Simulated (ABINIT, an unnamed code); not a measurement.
# YbAs: vibrational entropy S against temperature, fitted and tested on a withheld row

System: YbAs, 1 Yb and 1 As in the cell, space group Fm-3m. Cell as run: a = 3.987, b = 3.987, c = 3.987 Å, angles 60.0, 60.0, 60.0°, 2 atoms.

Method: DFT PBEsol, scalar-relativistic, plane waves, PseudoDojo norm-conserving, 4f in core pseudopotentials (the lanthanide files made for PBE) (ABINIT 10.8.3). Settings shared by all rows: cutoff 38 Ha, 8×8×8 k-mesh, nonlocal form Legendre, Gaussian occupations, smearing width 0.01 Ha, 2×2×2 q-mesh, DOS mesh 14×14×14. The base run prints -0.83 GPa, mostly the error of a finite basis; the relaxation, with a smoothed and higher cutoff, had brought the cell to rest. These are harmonic frequencies at zero temperature: anharmonic shifts and linewidths and thermal expansion are left out. Spin-orbit coupling is left out, which can matter for the heavy elements here. The 4f electrons are frozen in the core as for a trivalent ion, in files made for PBE, so their moments and any magnetic order are left out. The cutoff lies under the value recommended for these files.

Harmonic thermodynamic functions per atom, summed over the density of states scaled to three modes an atom; melting is ignored.

Results; the value marked ? is withheld:

```
temperature (K)  vibrational entropy S (J/mol-atom/K)
              0                                  0.00
             50                                  4.12
            100                                 13.60
            200                                 28.03
            300                                 37.55
            400                                 44.52
            500                                 49.98
            600                                     ?
            700                                 58.29
            800                                 61.60
            900                                 64.52
           1000                                 67.14
```

Choose a law, fit it, and give the withheld vibrational entropy S (temperature = 600 K).

**Law.** At high temperature the harmonic entropy is S = 3R [ln(T/θ₀) + 1] + b/T², with kθ₀ the geometric mean of ħω, so S − 3R ln T is a straight line in 1/T² (3R = 24.943 J/(mol K), T in K). Only rows from 300 K up are used. In symbols, S − 3R ln T = c0 + c1 (10⁴/T²), with vibrational entropy S in J/mol-atom/K.

**Fit.** Least squares on 7 rows: the means are 0.0388556 for 10⁴/T² and -105.036 for S − 3R ln T; the sums about the means are Sxx = 0.00819644 and Sxy = 0.0359151. So c1 = Sxy/Sxx = 4.3818 and c0 = -105.036 − c1 × 0.0388556 = -105.206.

```
temperature (K)    10⁴/T²  S − 3R ln T  computed     fit  computed − fit
            300   0.11111    -104.7217     37.55  37.553          -0.003
            400    0.0625    -104.9275     44.52  44.515           0.005
            500      0.04    -105.0335     49.98  49.983          -0.003
            700  0.020408    -105.1162     58.29  58.290           0.000
            800  0.015625    -105.1369     61.60  61.599           0.001
            900  0.012346    -105.1549     64.52  64.523          -0.003
           1000      0.01    -105.1629     67.14  67.141          -0.001
```

The intercept is 3R (1 − ln θ₀), so θ₀ = exp(1 − c0/3R) = 185 K, or 128 cm⁻¹.

**Prediction.** At temperature = 600 K, 10⁴/T² = 0.027778, the fit gives S − 3R ln T = -105.0843, so the law predicts 54.477 J/mol-atom/K. The computed value is 54.48 J/mol-atom/K, within one unit of its last digit of the prediction. The row lies between fitted rows, so this is an interpolation.

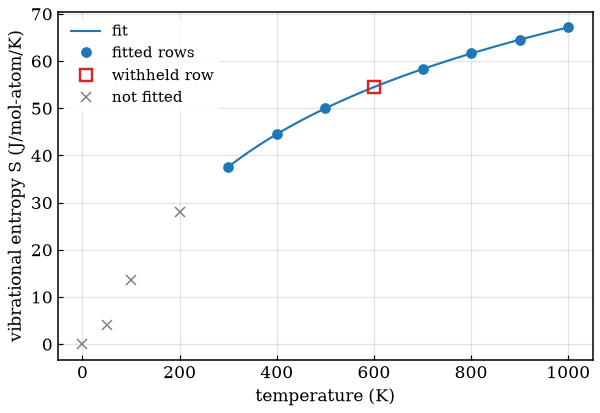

The rows, the fitted law and the withheld row.

Measured cost of this study's runs, whether or not they are used above (ABINIT, PBEsol, YbAs, 2 atoms, k-mesh 8×8×8, cutoff 38 Ha), on shared hosts:

| run | q-mesh | hardware | wall time |
| --- | --- | --- | --- |
| single point | – | 4 MPI ranks of AMD EPYC 7R43 (Zen 3) | 32 s |
| phonons by linear response | 2×2×2 | 4 MPI ranks of AMD EPYC 7R43 (Zen 3) | 27 min |
| phonon density of states | 2×2×2 | 1 thread of AMD EPYC 7R43 (Zen 3) | 0.95 s |

Each time is that of one step. Some steps read the files of earlier runs, which need not all be listed here.

[Host names and launcher messages were left out of these logs when they were recorded.]

[Logs are printed without paths, hosts, clocks, repeated set-up lines and the standing remarks that a program may print on its own settings, such as how far it seeks lower states.]

[Hosts, paths, dates, database ids (printed as entryN), source tags and the programs' standing remarks are cut or masked in the printed files.]
